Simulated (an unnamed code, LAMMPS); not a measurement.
## Aqueous Mg2+ and SO4 2-, 1.6 mol of salt per kg of water at 330 K (111 atoms): cost and accuracy of settings

Aim: see how far forces, energy, pressure and gap of aqueous Mg2+ and SO4 2-, 1.6 mol of salt per kg of water at 330 K (111 atoms) move when the settings change, and what each change costs. A setting counts as converged where the r.m.s. difference of forces stays under 1 % of the r.m.s. force.

Main program and level: unnamed code; Kohn-Sham DFT, PBE+D3(BJ), PAW (set soft_2), plane waves.

### 1. The structure

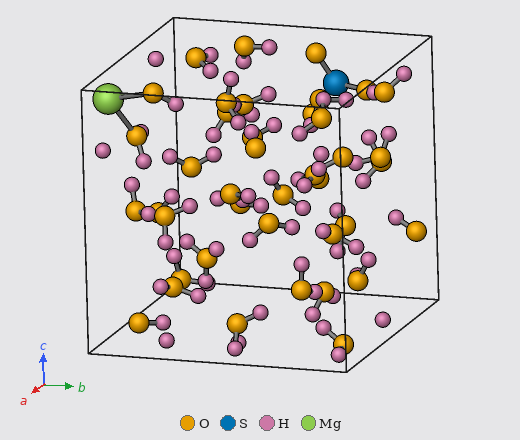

The starting structure, seen slightly off an axis (oxygen orange, sulfur blue, hydrogen pink, magnesium green). Bonds to atoms that aren't drawn are left out. Some periodic images of atoms are drawn too.

The cell holds 111 atoms: 39 O, 1 S, 70 H and 1 Mg. Its edges and angles: a = 10.165 Å, b = 10.165 Å, c = 10.165 Å, α = 90.0°, β = 90.0°, γ = 90.0°. 35 H2O, 1 Mg2+, 1 SO4 2- placed at random, at 1.19 g/cm³; overlaps pushed apart, then 10 ps at 420 K with divalent ions of Li, Roberts, Chakravorty and Merz (J. Chem. Theory Comput. 9, 2733 (2013)); MMFF94 bonds, angles, torsions, charges and radii (Halgren, J. Comput. Chem. 17, 490 (1996)) in harmonic and 12-6 forms; SPC/E water (Berendsen, Grigera and Straatsma, J. Phys. Chem. 91, 6269 (1987)); charges of ions scaled by 0.85. Snapshot after 20 ps at 330 K and fixed volume.

Limits known from the start: The network of contacts between molecules at the start is that of the classical potential that made the cell, and needn't be the one that DFT or experiment would give. The density was typed from a rule of thumb and may lie off the real one at this temperature. Only the Γ point is sampled in the main run, in a cell whose shortest periodic width is 10 Å.

### 2. How the cell was made

A classical potential supplies the starting structure, since it reaches far longer times than DFT.

This step: classical MD, divalent ions of Li, Roberts, Chakravorty and Merz (J. Chem. Theory Comput. 9, 2733 (2013)); MMFF94 bonds, angles, torsions, charges and radii (Halgren, J. Comput. Chem. 17, 490 (1996)) in harmonic and 12-6 forms; SPC/E water (Berendsen, Grigera and Straatsma, J. Phys. Chem. 91, 6269 (1987)); charges of ions scaled by 0.85 (LAMMPS 22 Jul 2025 - Update 4).

The input, in.lmp:

```
# aqueous Mg2+ and SO4 2-, 1.6 mol of salt per kg of water
units real
atom_style full
boundary p p p
bond_style harmonic
angle_style harmonic
dihedral_style opls
improper_style harmonic
special_bonds lj 0 0 0.5 coul 0 0 0.75
read_data data.lmp
neigh_modify delay 0 every 1 check yes one 4000
comm_modify cutoff 12.0
timestep 0.5
thermo_style custom step time temp pe press density
thermo_modify norm yes
# push overlapping molecules apart
pair_style soft 2.6
pair_coeff * * 0.0
variable a equal ramp(1,60)
fix ad all adapt 1 pair soft a * * v_a
velocity all create 420 793272 mom yes dist gaussian
fix lim all nve/limit 0.03
fix lan all langevin 420 420 50 793273 zero yes
thermo 1000
run 3000 post no
unfix ad
pair_style lj/cut/coul/long 9.0
pair_modify mix arithmetic tail yes
pair_coeff 1 1 0.0763 3.0960   # O
pair_coeff 2 2 0.2681 3.4180   # S
pair_coeff 3 3 0.1553 3.1660   # O
pair_coeff 4 4 0.0000 1.0000   # H
pair_coeff 5 5 0.0102 2.4232   # Mg
kspace_style pppm 1.0e-4
# [... 18 lines left out ...]
compute msd all msd com yes
thermo 5000
fix md all nvt temp 330 330 100
run 20000 post no
print "== T330: mean square displacement over the hold $(c_msd[4]:%.2f) A^2"
unfix md
uncompute msd
write_dump all custom T330.dump id type xs ys zs modify sort id
```

On the command line:

```bash
$ lmp -in in.lmp -log none -nocite
```

Numbers of over 12 decimals in the logs are rounded to 6 here.

Log:

```text
LAMMPS (22 Jul 2025 - Update 4)
Reading data file ...
  orthogonal box = (0 0 0) to (10.16539 10.16539 10.16539)
  111 atoms
  orthogonal box = (0 0 0) to (10.16539 10.16539 10.16539)
  74 bonds
  41 angles
   Step          Time           Temp          PotEng         Press         Density
         0   0              420            0.57324084     6807.9996      1.1870006
      1000   500            423.23879      1.3776921      52925.694      1.1870006
      2000   1000           414.55076      1.3835731      54320.351      1.1870006
      3000   1500           380.28501      1.2287373      55774.174      1.1870006
PPPM initialization ...
  G vector (1/distance) = 0.32162925
  grid = 8 8 8
  estimated relative force accuracy = 2.8401722e-05
   Step          Time           Temp          PotEng         Press         Density
      3000   1500           380.28501     -1.0973149      42598.944      1.1870006
      3100   1550           380.28501     -8.6485451      1395.88        1.1870006
      3200   1600           380.28501     -8.8593196     -1447.9329      1.1870006
      3300   1650           380.28501     -8.9286932     -1172.0038      1.1870006
Minimization stats:
  Stopping criterion = max iterations
  Energy initial, next-to-last, final =
     -1.09731487390192  -8.92835521294831  -8.92869316970601
  Force two-norm initial, final = 620.47851 13.173111
  Iterations, force evaluations = 300 589
   Step          Time           Temp          PotEng         Press         Density
         0   0              420           -8.9286932     -605.31815      1.1870006
      1000   500            449.71653     -7.7890599      8246.3639      1.1870006
      2000   1000           397.0031      -7.5642925      998.10629      1.1870006
   Step          Time           Temp          PotEng         Press         Density
      2000   1000           582.27122     -8.1468171      11549.187      1.1870006
[... 5 lines left out ...]
   Step          Time           Temp          PotEng         Press         Density
[... 4 lines left out ...]
   Step          Time           Temp          PotEng         Press         Density
[... 2 lines left out ...]
     25000   24000          323.12199     -8.1829946      544.07412      1.1870006
     30000   29000          295.31789     -8.2579972      585.17088      1.1870006
     35000   34000          336.05067     -8.1580357      3092.806       1.1870006
     37000   36000          351.55959     -8.3691284     -177.22364      1.1870006
== T330: mean square displacement over the hold 17.83 A^2
```

The input also reads data.lmp (atoms, bonds and types; not printed here).

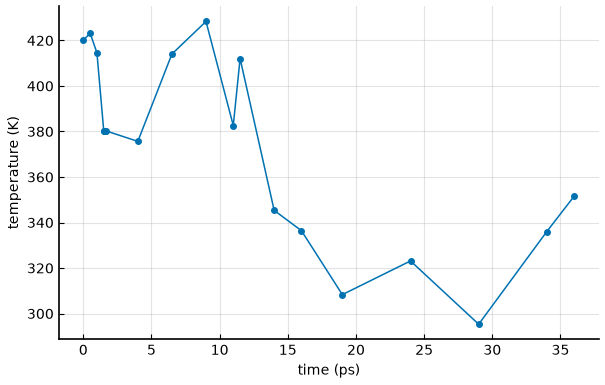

Temperature against time.

### 3. Plane-wave single point

This run is the reference for what follows, at a cutoff of 420 eV.

The input, input.yaml:

```yaml
crystal:
  lattice:
    - [10.16539, 0.0, 0.0]
    - [0.0, 10.16539, 0.0]
    - [0.0, 0.0, 10.16539]
  atoms:
    - { symbol: O, position: [0.86191, 0.62053, 0.7862] }
    - { symbol: S, position: [0.00589, 0.62628, 0.79802] }
    - { symbol: O, position: [0.05066, 0.56825, 0.91926] }
    - { symbol: O, position: [0.06742, 0.55601, 0.69214] }
    - { symbol: O, position: [0.04966, 0.76061, 0.79208] }
    - { symbol: O, position: [0.6022, 0.05357, 0.01162] }
    - { symbol: H, position: [0.57385, 0.99081, 0.08187] }
    - { symbol: H, position: [0.53238, 0.12157, 0.99827] }
    - { symbol: O, position: [0.85102, 0.90617, 0.47701] }
    - { symbol: H, position: [0.83642, 0.99137, 0.43006] }
    - { symbol: H, position: [0.94254, 0.90384, 0.51301] }
    - { symbol: O, position: [0.48724, 0.71074, 0.58785] }
    - { symbol: H, position: [0.58448, 0.70411, 0.57448] }
    - { symbol: H, position: [0.44363, 0.63021, 0.55194] }
    - { symbol: O, position: [0.46487, 0.43283, 0.82898] }
    - { symbol: H, position: [0.42545, 0.51634, 0.8629] }
    - { symbol: H, position: [0.56012, 0.42928, 0.85332] }
    - { symbol: O, position: [0.94148, 0.98785, 0.79943] }
    - { symbol: H, position: [0.98446, 0.07177, 0.77138] }
    - { symbol: H, position: [0.99186, 0.91151, 0.76321] }
    - { symbol: O, position: [0.09459, 0.30727, 0.93955] }
    - { symbol: H, position: [0.10061, 0.40538, 0.94355] }
    - { symbol: H, position: [0.03684, 0.28101, 0.86436] }
    - { symbol: O, position: [0.25153, 0.90294, 0.85002] }
    - { symbol: H, position: [0.21442, 0.9676, 0.91419] }
    - { symbol: H, position: [0.18193, 0.83816, 0.82478] }
    - { symbol: O, position: [0.18718, 0.71428, 0.31263] }
    - { symbol: H, position: [0.11366, 0.65774, 0.34541] }
    - { symbol: H, position: [0.20931, 0.68895, 0.22018] }
    - { symbol: O, position: [0.43382, 0.50686, 0.37464] }
    - { symbol: H, position: [0.36536, 0.5713, 0.3457] }
    - { symbol: H, position: [0.44137, 0.4349, 0.308] }
    - { symbol: O, position: [0.87512, 0.94584, 0.06755] }
    - { symbol: H, position: [0.97154, 0.96201, 0.05661] }
    - { symbol: H, position: [0.86139, 0.86494, 0.12182] }
    - { symbol: O, position: [0.5478, 0.03397, 0.41947] }
    - { symbol: H, position: [0.51142, 0.00768, 0.507] }
    - { symbol: H, position: [0.61354, 0.10613, 0.43162] }
    - { symbol: O, position: [0.27948, 0.15548, 0.52067] }
    - { symbol: H, position: [0.26685, 0.23923, 0.57072] }
    - { symbol: H, position: [0.33752, 0.09497, 0.57213] }
    - { symbol: O, position: [0.71123, 0.82414, 0.87178] }
    - { symbol: H, position: [0.73696, 0.74757, 0.81564] }
    - { symbol: H, position: [0.62789, 0.80317, 0.91965] }
    - { symbol: O, position: [0.26773, 0.65401, 0.0796] }
    - { symbol: H, position: [0.33463, 0.63167, 0.01102] }
    - { symbol: H, position: [0.17809, 0.65436, 0.03907] }
    - { symbol: O, position: [0.2613, 0.3895, 0.64547] }
    - { symbol: H, position: [0.18751, 0.44733, 0.67528] }
    - { symbol: H, position: [0.34456, 0.41698, 0.69008] }
    - { symbol: O, position: [0.09441, 0.827, 0.539] }
    - { symbol: H, position: [0.14276, 0.77141, 0.47382] }
    - { symbol: H, position: [0.08105, 0.776, 0.62206] }
    - { symbol: O, position: [0.71115, 0.45618, 0.90538] }
    - { symbol: H, position: [0.72258, 0.48167, 0.9997] }
    - { symbol: H, position: [0.76089, 0.51891, 0.84821] }
    - { symbol: O, position: [0.53215, 0.88285, 0.21069] }
    - { symbol: H, position: [0.54256, 0.9302, 0.29629] }
    - { symbol: H, position: [0.44042, 0.84807, 0.2034] }
    - { symbol: O, position: [0.65165, 0.44117, 0.54155] }
    - { symbol: H, position: [0.56597, 0.45638, 0.49566] }
    - { symbol: H, position: [0.69853, 0.52692, 0.55273] }
    - { symbol: O, position: [0.02161, 0.55481, 0.43415] }
    - { symbol: H, position: [0.0303, 0.57014, 0.53093] }
    - { symbol: H, position: [0.94992, 0.48952, 0.4176] }
    - { symbol: O, position: [0.37769, 0.22084, 0.96727] }
    - { symbol: H, position: [0.28286, 0.24305, 0.95341] }
    - { symbol: H, position: [0.43363, 0.29642, 0.93834] }
    - { symbol: O, position: [0.80459, 0.76231, 0.24211] }
    - { symbol: H, position: [0.71317, 0.78107, 0.21099] }
    - { symbol: H, position: [0.80742, 0.76705, 0.34032] }
    - { symbol: O, position: [0.74127, 0.6783, 0.57923] }
    - { symbol: H, position: [0.79489, 0.65454, 0.65821] }
    - { symbol: H, position: [0.77166, 0.76489, 0.54381] }
    - { symbol: O, position: [0.13785, 0.05117, 0.04835] }
    - { symbol: H, position: [0.16214, 0.03644, 0.14254] }
    - { symbol: H, position: [0.11576, 0.14604, 0.03464] }
    - { symbol: O, position: [0.46882, 0.73234, 0.86959] }
    [... 27 atom lines left out ...]
    - { symbol: H, position: [0.44034, 0.18955, 0.28436] }
    - { symbol: H, position: [0.43056, 0.25453, 0.13777] }
    - { symbol: O, position: [0.67214, 0.0906, 0.74209] }
    - { symbol: H, position: [0.57631, 0.07239, 0.72933] }
    - { symbol: H, position: [0.70959, 0.12858, 0.65943] }
    - { symbol: Mg, position: [0.76787, 0.01882, 0.904] }
kpoints:
  mp_grid: { grid: [1, 1, 1] }
hamiltonian:
  xc: pbe
  dispersion: d3bj
scf:
  occupations: { method: gaussian, width: 0.05 }
output:
  forces: true
  stress: true
  populations: true
  dos:
    method: { smearing: { sigma: 0.1 } }
    de: 0.1
    projected: { site_lists: { H: [H], Mg: [Mg], O: [O], S: [S] } }
  eigenvalues: true
  write_density: true
  write_potential: true
  volumetric_format: npy
  elf: true
```

On the command line:

```bash
$ dft run input.yaml --threads 8 --pin off --max-ram 15872MiB --backend cpu --events-out ev --progress --plain --runs-dir out
```

Log:

```text
Engine: dft, aarch64-unknown-linux-gnu
Pseudopotentials: kind: paw
Pseudopotential: O, paw, valence charge 6, recommended cutoff 420 eV (normal), O.paw
Pseudopotential: S, paw, valence charge 6, recommended cutoff 420 eV (normal), S.paw
Pseudopotential: H, paw, valence charge 1, recommended cutoff 420 eV (normal), H.paw
Pseudopotential: Mg, paw, valence charge 10, recommended cutoff 420 eV (normal), Mg.paw
[... 5 lines on functional and potentials left out ...]
Crystal: 111 atoms, lattice volume = 1050.442 Å³
Basis set: ecut = 420 eV, 20377 PW (Γ), exchange–correlation on 144×144×144 points (8 copies of the dense FFT grid, shifted against one another)
Bands: 271, of which v1, the nominal top of the filled ones, is band 160 counted from 1 (159 counted from 0)
Symmetry: 1 space group operations
Space group: P1 (ITA 1), of the structure as read, at distance tolerance 1.0e-4 Å
k-points: 1
[... 9 lines on functional and potentials left out ...]
Initial density: superposition of atomic densities (neutral atoms: chi_scale 0, normalization atom), corrected by the library's trained network
Initial wavefunctions: pseudopotential atomic-orbital guess
Functional: x = pbe(κ = 0.804, μ = 0.219515), c = pbe(β = 0.066725)
SCF iter   1: F=—  HF=-26086.850154 eV  |F-HF|=—  |Δ(HF+E_count)|=         —  Δρ=3.07e-3  dr2=9.39e-2  ethr=1.77e-3  ⟨swp⟩=5.0  Hψ=1132  notcnv=0  defer=88
preconditioner: auto → Resta (q_TF=auto, 2.238 Å⁻¹)  ε∞=2.3  [insulator: Δε(μ)=4.488 eV  Ē_g=17.924 eV  σ=0.050 eV  W_gap=1.00  n_scr=202 (ndim 8)  ℏωp=20.2 eV  f_vac=0.250  D(μ)=0.00/eV (n_scr^D=0)  ε∞_Penn≈2.3]
SCF iter   2: F=—  HF=-26086.791998 eV  |F-HF|=—  |Δ(HF+E_count)|=   5.82e-2  Δρ=1.43e-3  dr2=1.69e-2  ethr=2.93e-5  ⟨swp⟩=2.0  Hψ=475  notcnv=0  defer=104
SCF iter   3: F=—  HF=-26086.781381 eV  |F-HF|=—  |Δ(HF+E_count)|=   1.06e-2  Δρ=5.61e-4  dr2=3.97e-3  ethr=5.29e-6  ⟨swp⟩=2.0  Hψ=321  notcnv=0  defer=104
SCF iter   4: F=—  HF=-26086.780524 eV  |F-HF|=—  |Δ(HF+E_count)|=   8.57e-4  Δρ=1.82e-4  dr2=3.84e-4  ethr=1.24e-6  ⟨swp⟩=2.0  Hψ=320  notcnv=0  defer=104
SCF iter   5: F=—  HF=-26086.780586 eV  |F-HF|=—  |Δ(HF+E_count)|=   6.17e-5  Δρ=7.57e-5  dr2=5.84e-5  ethr=1.20e-7  ⟨swp⟩=2.0  Hψ=323  notcnv=0  defer=104
SCF iter   6: F=—  HF=-26086.781591 eV  |F-HF|=—  |Δ(HF+E_count)|=   1.01e-3  Δρ=4.04e-5  dr2=1.31e-5  ethr=1.83e-8  ⟨swp⟩=2.0  Hψ=323  notcnv=0  defer=104
SCF iter   7: F=—  HF=-26086.781589 eV  |F-HF|=—  |Δ(HF+E_count)|=   2.05e-6  Δρ=1.06e-5  dr2=1.01e-6  ethr=4.10e-9  ⟨swp⟩=2.0  Hψ=320  notcnv=0  defer=104
SCF iter   8: F=—  HF=-26086.781590 eV  |F-HF|=—  |Δ(HF+E_count)|=   5.37e-7  Δρ=4.53e-6  dr2=1.87e-7  ethr=3.16e-10  ⟨swp⟩=2.0  Hψ=323  notcnv=0  defer=104
SCF iter   9: F=-26086.781590 eV  HF=-26086.781590 eV  |F-HF|=2.63e-9  |Δ(HF+E_count)|=  8.48e-10  Δρ=1.37e-6  dr2=1.73e-8  ethr=3.13e-11  ⟨swp⟩=21.0  Hψ=2468  notcnv=0
SCF 1 converged in 9 iterations: F = -26086.781590 eV  dr2 = 1.73e-8
  greatest PAW one-centre occupation: 1.000 electrons in one spin orbital (limit 2), on the Mg atom at site 110 (counted from 0), in its partial waves of l = 0
WARN: The input density's exchange-correlation potential varies sharply where the density is thin. Do not read a vacuum level from v_tot or v_xc, or from such a field of the output density. On a cell that repeats whose density bears no net charge and no dipole along the vacuum's axis use v_es (v_loc + v_h of the components); [...]
SCF converged after 9 iterations
Free energy (F): -26086.781590 eV
Harris-Foulkes:  -26086.781590 eV  (|F-HF|=2.63e-9)
Internal energy: -26086.781590 eV  (E = F + TS)
E sigma→0 (E₀):  -26086.781590 eV
Fermi energy:    0.500026 eV
--- Per-component energies (eV) ---
  E_band       = -3214.032356
  E_kinetic    = 7990.185689
  E_local      = -27382.922001  (includes V_loc(G=0)·N_el)
  E_nonlocal   = 2116.065037
  E_hartree    = 10066.745612
  E_xc         = -3604.432147
  E_vxc        = -4570.502610  (∫ρ·V_xc dr)
  E_paw        = -7119.458903  (= ΣΔE_a)
  E_vpaw       = -1500.369226  (= ΣTr[D̂ρ^β])
  E_aug_tail   = 0.017076  (compensation charges beyond the density's cutoff)
  E_ewald      = -8148.357711
  E_disp       = -4.624243  (pairwise vdW)
  E_smearing   = -0.000000  (= −TS)
  E_closure    = -0.000000  (closes the sum)
  Σ components = -26086.781590   (vs F -26086.781590, Δ=0.00e0)
--- Forces (eV/Å), atoms counted from 1 ---
  atom   1  O     -1.37369464    -0.08771112    -0.00578709
  atom   2  S      0.11226775    -0.44070096     0.34511666
  atom   3  O      0.23528719    -0.93670473     2.99391405
  atom   4  O      0.69589149    -1.79706329    -2.76774498
  atom   5  O      0.34363698     2.63814026    -0.26979370
  atom   6  O     -0.67104823     0.05117390    -0.05820971
  atom   7  H     -0.26591191     0.37653006     0.05567256
  atom   8  H      0.39275493    -1.06516890     0.23996066
  atom   9  O     -0.15460156     0.75959476    -0.27189336
  atom  10  H      0.18923940    -1.07374305     0.84196468
  atom  11  H     -0.24013332    -0.10643277    -0.66653647
  atom  12  O     -0.66432035    -0.89613551    -0.14207125
  atom  13  H     -0.22449634    -0.37897542     0.03745466
  atom  14  H      0.71810218     0.96376502     0.22659832
[...]
atom 110  H     -0.43500792    -0.47334806     0.59700922
  atom 111  Mg     0.54735485    -0.32501374     0.33441507
  max |Σ_I F_I| component: 4.55e-5 eV/Å
--- Stress (GPa, compression-positive) ---
       -1.237093       0.437671      -0.083502
        0.437671      -1.131046      -0.118407
       -0.083502      -0.118408      -0.546254
  P = ⅓ Tr σ = -0.9715 GPa (-9.715 kbar)
--- Band table (eV) ---
  k-point 0: bands = ["-73.9212", "-40.7091", "-40.6762", "-40.6572", [... 255 levels ...], "11.6554", "11.7214", "11.7590", "11.7876", "11.8128", "11.8774", "11.9093", "11.9549", "12.0216", "12.1117", "12.1964", "12.3063"]
--- Löwdin populations: 111 sites ---
  site symbol       q [e]
     0      O      6.7512
     1      S      3.4186
     2      O      6.7779
[...]
110     Mg      8.3753
  spilling = 0.011422 (of n_electrons = 320.000000)
```

It took 8 s on 8 threads of Arm Neoverse V1, shared host; peak memory 1.2 GiB.

The program notes that the exchange-correlation potential is rough where the density is thin.

The run gave:

* free energy: -26086.7816 eV
* free energy per atom: -235.0161 eV/atom
* SCF cycles: 9
* pressure: -0.9715 GPa
* r.m.s. force component: 0.5985 eV/Å
* longest force: 3.373 eV/Å
* Fermi energy: 0.5 eV
* gap (highest filled to lowest empty level): 4.486 eV
* spilling of the projection: 0.01142

The r.m.s. force component of 0.60 eV/Å and the pressure of -0.97 GPa set the scale for the differences below.

(Part 1 of 4 ends here.)

[Logs are printed without paths, hosts, clocks, repeated set-up lines and the standing remarks that a program may print on its own settings, such as how far it seeks lower states.]

[Hosts, paths, dates, database ids (printed as entryN), source tags and the programs' standing remarks are cut or masked in the printed files.]

[The MMFF94 radii named for the starting cell were scaled by 0.96; in molecules described by MMFF94, hydrogen bound to N, O or S took a small fixed 12-6 site in their place.]
